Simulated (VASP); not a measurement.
# Bands of Si along high-symmetry lines by LDA, PBE and r²SCAN

Silicon (Si) (space group Fd3̄m, No. 227), a = 5.431 Å. The same cell and path were run with LDA, PBE and r²SCAN in VASP. Each set has its zero at its own valence-band top.

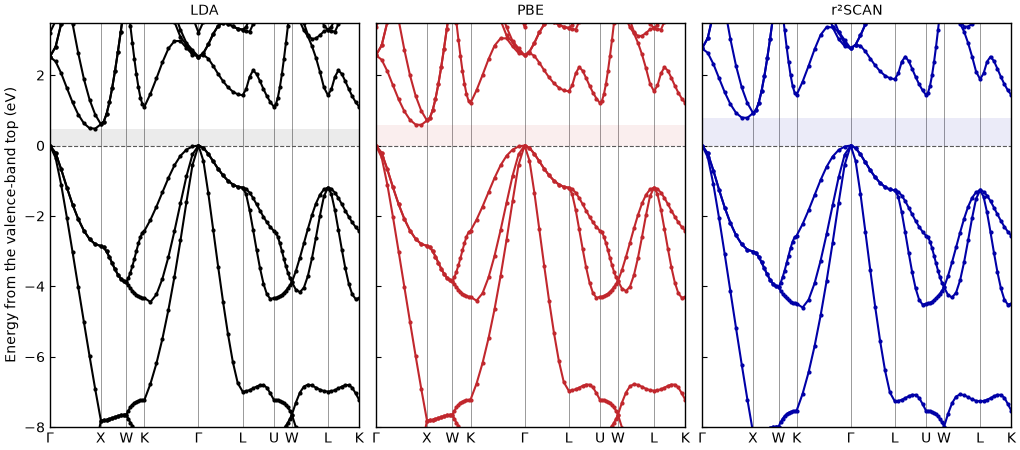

| functional | gap on the path (eV) | smallest vertical gap (eV) | valence top | conduction bottom |
| --- | --- | --- | --- | --- |
| LDA | 0.48 | 2.52 | Γ | between X and Γ (about 11 % of the way from X) |
| PBE | 0.58 | 2.57 | Γ | between X and Γ (about 11 % of the way from X) |
| r²SCAN | 0.79 | 2.76 | Γ | between X and Γ (about 11 % of the way from X) |

r²SCAN gives the widest gap on this path, 0.79 eV, and LDA the narrowest, 0.48 eV: 0.31 eV apart. Both band edges stay at the same points.

Unless a measurement is named, the values are calculated.

Measured cost of the runs behind these results (VASP, SCF and bands, Si, 2 atoms, k-mesh 8×8×8, cutoff 350 eV), all on 8 MPI ranks of AMD EPYC 7R43 (Zen 3), shared host:

| level | wall time |
| --- | --- |
| LDA | 5.2 s |
| PBE | 6 s |
| r2SCAN | 20 s |
